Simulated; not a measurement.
# NaNiPO₄: contact shifts fall as the crystal warms

NaNiPO₄ (space group Pnma, No. 62). Each Ni ion has spin 1; the little of its spin density that sits at the other nuclei shifts their NMR lines. That density was computed with r²SCAN, relaxed atoms and all moments parallel, and scaled down to the polarisation that a field gives above the ordering temperature, as S(S + 1)/(T − θ), with θ set to zero, which leaves the size of the shifts rough.

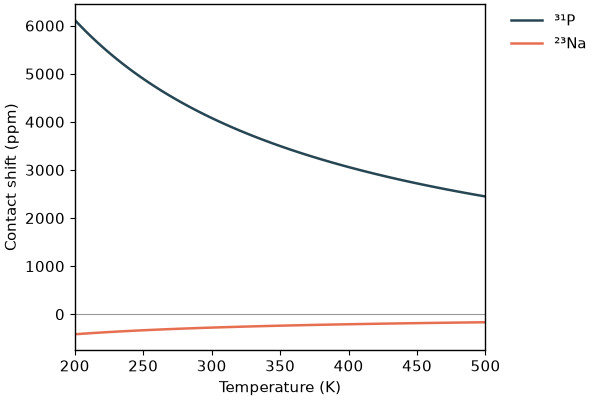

Of the nuclei drawn, P shifts most, from 5560 ppm at 220 K to 2550 ppm at 480 K. With θ = 0 each shift is proportional to 1/T, which is Curie's law; couplings between the moments change that. O is not drawn. Where the shift is negative, as on Na, the spin density at the nucleus points against the moments. A line that moves so with temperature is how one tells a paramagnetic shift from an ordinary chemical shift, which hardly moves. Orbital shifts and those from an anisotropic g aren't included. The structure is taken as given: this run doesn't tell whether it is the form that the compound takes at room conditions.

Measured cost: 2.4 min on 4 threads of Arm Neoverse V1, shared host (SCF and fields at the nuclei, r2SCAN, spin-polarised, NaNiPO4, 28 atoms, k-mesh 3×4×5, cutoff 500 eV).
